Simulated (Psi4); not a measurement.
# H2O (water): HF/STO-3G

What is the vertical singlet–triplet gap of H2O (water) at HF/STO-3G? 

The calculation is run with Psi4 1.11.

**What is known from experiment.**

The water molecule has been measured as vapour, isolated in solid neon, and enclosed singly in $\mathrm{C_{60}}$, where the cage alters its properties.

Infrared absorption of solid $\mathrm{H_2O@C_{60}}$ at 5 K puts the bending fundamental $\nu_2$ at $1569.2\ \mathrm{cm^{-1}}$ for ortho and $1571.0\ \mathrm{cm^{-1}}$ for para water, and the symmetric stretch $\nu_1$ at $3573.2$ and $3573.7\ \mathrm{cm^{-1}}$ respectively [2]. The antisymmetric stretch $\nu_3$, an average of two rovibrational lines, is $3659.6\ \mathrm{cm^{-1}}$ [2]. Combination bands lie at $5205.2$ ($\nu_2+\nu_3$), $6716.6$ ($2\nu_2+\nu_3$, 10 K) and $7065.8\ \mathrm{cm^{-1}}$ ($\nu_1+\nu_3$) [2]. The overtones $2\nu_2$, $3105.5\ \mathrm{cm^{-1}}$ at 10 K, and $2\nu_1$, $7027.0\ \mathrm{cm^{-1}}$, are estimates from para lines less their rotational energy [2]. Relative to free water, the cage lowers the bend and its overtone by 1.6% and the other frequencies by about 2.4% [2]. In solid neon at 6.5 K, a water band in the bending region appears at $1595.9\ \mathrm{cm^{-1}}$ [3]. Anharmonicity places the fundamentals of free water below its harmonic wavenumbers, by roughly $180\ \mathrm{cm^{-1}}$ for the stretches and $50\ \mathrm{cm^{-1}}$ for the bend, and the cage shift is additional.

The caged molecule also absorbs at $110\ \mathrm{cm^{-1}}$ through quantised motion of its centre of mass [2]. Fitted ground-state rotational constants, which absorb translation–rotation coupling, are $A=24.15\pm0.17$, $B=15.3\pm0.8$ and $C=8.48\pm0.07\ \mathrm{cm^{-1}}$ [2]. The dipole moment is $0.50\pm0.05$ D from infrared intensities, against $0.51\pm0.05$ D from earlier dielectric measurements [2]. Both are about a quarter of the free-molecule value, a reduction ascribed to the opposing dipole induced in the cage [2].

For $\mathrm{H_2{}^{17}O}$ vapour at 0.1–0.3 Pa, Lamb-dip spectroscopy gives $216698971.73\pm0.02$ MHz for the $1_{11}\leftarrow0_{00}$ line of the $(200)\leftarrow(000)$ overtone, with hyperfine structure removed [4]. This is a single rovibrational line, not the band origin. The $^{17}\mathrm{O}$ quadrupole coupling constants in the excited (200) state are $\chi_{aa}=-8.86\pm0.09$ and $\chi_{bb}=-1.86\pm0.14$ MHz, with $3\sigma$ uncertainties [4].

Electron impact gives an appearance energy of $12.6\pm0.5$ eV for $\mathrm{H_2O^+}$, measured on residual water from a copper carboxylate sample [5]. Emission from excited $\mathrm{H_2O^+}$ in high bending levels begins at $15.8\pm0.3$ eV, compared with an earlier $15.0\pm0.5$ eV [1]; these are not lowest ionisation energies.

Dissociation to $\mathrm{OH}(A\,^2\Sigma^+)$ has an emission threshold of $9.4\pm0.3$ eV, just above the thermochemical minimum, while an earlier measurement gave $9.0\pm0.3$ eV [1]. The two agree within their uncertainties. Balmer-$\alpha$ emission from the hydrogen fragment starts at $17.74\pm0.3$ eV, and emission from $\mathrm{OH^+}(A\,^3\Pi)$ at about $23.0\pm0.3$ eV [1]. The latter exceeds its thermochemical minimum by more than 1 eV, so it is better read as an onset of detectable emission than as a reaction energy.

Sources

[1] "Diagnostics of collisions between electrons and water molecules in near-ultraviolet and visible wavelengths" (2019, arXiv:1909.08878)
[2] "Infrared spectroscopy of endohedral water in C$_{60}$" (2021, arXiv:2102.06389)
[3] "Separate silicate and carbonaceous solids formed from mixed atomic and molecular species diffusing in neon ice" (2020, arXiv:2002.10728)
[4] "Hyperfine-Resolved Near-Infrared Spectra of H217O" (2021, doi:10.1021/acs.jpca.1c05681)
[5] "Electron interaction with copper(II) carboxylate compounds" (2018, doi:10.3762/bjnano.9.38)

The runs below aren't set against these values.

## (1) Starting point

H2O has 3 atoms, charge 0, and is taken as a singlet. As SMILES, `O`. The shape is that of a PBE0-D4/def2-TZVP optimisation.

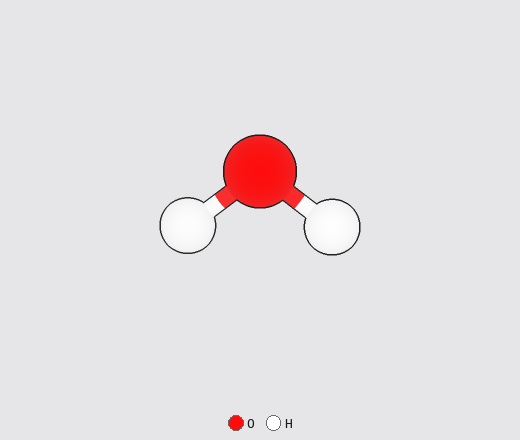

Viewed from a chosen angle; oxygen red, hydrogen white.

## (2) Energy and forces at HF/STO-3G

File job.json:

```json
{
  "schema_name": "qcschema_input",
  "schema_version": 1,
  "molecule": {
    "schema_name": "qcschema_molecule",
    "schema_version": 2,
    "symbols": ["O", "H", "H"],
    "geometry": [-0.5720201, 0.37832317, -0.26569549, 0.88155724, 1.03632581, 0.59583065, -0.30953714, -1.41464898, -0.33013515],
    "molecular_charge": 0,
    "molecular_multiplicity": 1,
    "fix_symmetry": "c1"
  },
  "driver": "gradient",
  "model": {
    "method": "hf",
    "basis": "STO-3G"
  },
  "keywords": {
    "puream": true,
    "e_convergence": 1e-09,
    "d_convergence": 1e-08,
    "scf_type": "pk",
    "scf_properties": ["MULLIKEN_CHARGES", "MAYER_INDICES", "WIBERG_LOWDIN_INDICES"]
  }
}
```

Command:

```sh
psi4 --qcschema job.json -n 1 --memory 1600MB
```

stdout:

```text
[...]
  Running in c1 symmetry.
[...]
  Nuclear repulsion =    9.171300737834468
[...]
  Multiplicity = 1
[...]
  Nalpha       = 5
  Nbeta        = 5
[...]
    Number of basis functions: 7
[...]
   @RHF iter   1:   -74.91367831357776   -6.97554e-01   3.54644e-02 ADIIS/DIIS
[...]
   @RHF iter   7:   -74.96307193936204   -1.50777e-11   1.68575e-09 DIIS
[...]
    Orbital Energies [Eh]
    ---------------------
    Doubly Occupied:
       1A    -20.241267     2A     -1.266564     3A     -0.617550
       4A     -0.451428     5A     -0.390679
[...]
  @RHF Final Energy:   -74.96307193936204
   => Energetics <=
    Nuclear Repulsion Energy =              9.1713007378344678
    One-Electron Energy =                -122.3337672522428221
    Two-Electron Energy =                  38.1993945750463197
    Total Energy =                        -74.9630719393620382
[...]
 Multipole Moments:
 ------------------------------------------------------------------------------------
     Multipole            Electronic (a.u.)      Nuclear  (a.u.)        Total (a.u.)
 ------------------------------------------------------------------------------------
 L = 1.  Multiply by 2.5417464519 to convert [e a0] to [Debye]
 Dipole X            :         -0.2528277            0.8318109            0.5789832
 Dipole Y            :          0.1526793           -0.5024246           -0.3497453
 Dipole Z            :         -0.0000000           -0.0000000           -0.0000000
 Magnitude           :                                                    0.6764195
[...]
  Mulliken Charges: (a.u.)
   Center  Symbol    Alpha    Beta     Spin     Total
       1     O     4.18251  4.18251  0.00000 -0.36502
       2     H     0.40875  0.40875  0.00000  0.18250
       3     H     0.40874  0.40874  0.00000  0.18252
   Total alpha =  5.00000, Total beta =  5.00000, Total charge = -0.00000
  Mayer Bond Indices:
[...]
  -Total Gradient:
     Atom            X                  Y                   Z
    ------   -----------------  -----------------  -----------------
       1        0.051638048722    -0.031249871183    -0.000000000000
       2       -0.036416672006    -0.001956654529     0.000000000000
       3       -0.015221376716     0.033206525711     0.000000000000
[...]
```

The result, in JSON:

```text
{
 "driver": "gradient",
 "model": {
  "method": "hf",
  "basis": "STO-3G"
 },
 "success": true,
 "return_result": [0.051638048721966534, -0.031249871182692207, -1.68548200197095e-16, -0.0364166720059228, -0.0019566545286995862, 5.527232056273621e-17, -0.015221376716023832, 0.033206525711393375, 1.1327587963436296e-16],
 "properties": {
  "calcinfo_nbasis": 7,
  "calcinfo_nmo": 7,
  "calcinfo_nalpha": 5,
  "calcinfo_nbeta": 5,
  "calcinfo_natom": 3,
  "nuclear_repulsion_energy": 9.171300737834468,
  "return_energy": -74.96307193936204,
  "return_gradient": [0.051638048721966534, -0.031249871182692207, -1.68548200197095e-16, -0.0364166720059228, -0.0019566545286995862, 5.527232056273621e-17, -0.015221376716023832, 0.033206525711393375, 1.1327587963436296e-16],
  "scf_one_electron_energy": -122.33376725224282,
  "scf_two_electron_energy": 38.19939457504632,
  "scf_dipole_moment": [0.5789832254924395, -0.34974532964417815, -3.646790956757776e-16],
  "scf_total_energy": -74.96307193936204,
  "scf_total_gradient": [0.051638048721966534, -0.031249871182692207, -1.68548200197095e-16, -0.0364166720059228, -0.0019566545286995862, 5.527232056273621e-17, -0.015221376716023832, 0.033206525711393375, 1.1327587963436296e-16],
  "scf_iterations": 7
 }
}
```

Wall time 2.1 s (1 thread of Intel Xeon Platinum 8259CL at 2.50GHz (Skylake/Cascade Lake), shared host); peak memory 0.18 GiB.

## (3) The triplet

File h2o.in:

```
memory 1600 mb

molecule m {
  0 3
  O     -0.302700     0.200200    -0.140600
  H      0.466500     0.548400     0.315300
  H     -0.163800    -0.748600    -0.174700
  symmetry c1
  no_reorient
  no_com
}

set basis STO-3G
set reference uhf
set puream true
set e_convergence 1e-09
set d_convergence 1e-08
set scf_type pk
set maxiter 100

energy_value, wavefunction = gradient("hf", return_wfn=True)
print_variables()
```

Command:

```sh
psi4 -i h2o.in -o h2o.out -n 1
```

h2o.out:

```text
[...]
  Running in c1 symmetry.
[...]
  Nuclear repulsion =    9.171300754468179
[...]
  Multiplicity = 3
[...]
  Nalpha       = 6
  Nbeta        = 4
[...]
    Number of basis functions: 7
[...]
   @UHF iter   1:   -74.57975486902144   -3.63631e-01   8.59881e-03 ADIIS/DIIS
[...]
   @UHF iter  10:   -74.58358341398674   -7.10543e-14   1.17101e-09 DIIS
[...]
   @S^2 Observed:                2.005442200E+00
[...]
    Orbital Energies [Eh]
    ---------------------
    Alpha Occupied:
       1A    -20.433678     2A     -1.458670     3A     -0.720371
       4A     -0.643316     5A     -0.639637     6A      0.062052
    Alpha Virtual:
       7A      0.596817
    Beta Occupied:
       1A    -20.379332     2A     -1.212918     3A     -0.640112
       4A     -0.523427
[...]
  @UHF Final Energy:   -74.58358341398674
   => Energetics <=
    Nuclear Repulsion Energy =              9.1713007544681791
    One-Electron Energy =                -120.9203589266704029
    Two-Electron Energy =                  37.1654747582154883
    Total Energy =                        -74.5835834139867302
  UHF NO Occupations:
  HONO-2 :    4  A 1.9972752
  HONO-1 :    5  A 1.0000000
[...]
 Multipole Moments:
 ------------------------------------------------------------------------------------
     Multipole            Electronic (a.u.)      Nuclear  (a.u.)        Total (a.u.)
 ------------------------------------------------------------------------------------
 L = 1.  Multiply by 2.5417464519 to convert [e a0] to [Debye]
 Dipole X            :          3.9974375           -4.0041407           -0.0067032
 Dipole Y            :         -2.6444179            2.6482622            0.0038443
 Dipole Z            :          1.8566871           -1.8598685           -0.0031813
 Magnitude           :                                                    0.0083565
[...]
  -Total Gradient:
     Atom            X                  Y                   Z
    ------   -----------------  -----------------  -----------------
       1        0.242921739950    -0.160457856590     0.112857518039
       2       -0.233979585209    -0.151158133619    -0.143884588587
       3       -0.008942154741     0.311615990209     0.031027070548
[...]
```

Wall time 1.9 s (1 thread of Intel Xeon Platinum 8259CL at 2.50GHz (Skylake/Cascade Lake), shared host); peak memory 0.18 GiB.

## (4) Results

Level: HF/STO-3G.

| quantity | value |
| --- | --- |
| singlet: total energy | -74.96307 Eh |
| singlet: dipole moment | 1.72 D |
| singlet: HOMO energy | -10.63 eV |
| singlet: LUMO energy | 16.39 eV |
| singlet: HOMO–LUMO gap | 27.02 eV |
| singlet: largest force on an atom | 3.104 eV/Å |
| triplet: total energy | -74.58358 Eh |
| triplet: dipole moment | 0.02 D |
| triplet: ⟨S²⟩ | 2.005 |
| triplet: largest force on an atom | 16.122 eV/Å |
| vertical energy of the triplet above the singlet | 10.326 eV |

What this shows: At this shape the triplet lies 10.33 eV (996 kJ/mol) above the singlet. The largest force (singlet) is 3.10 eV/Å: the shape isn't a stationary point for this species at this level. In a minimal basis such a difference can be off by several eV, whatever the method.
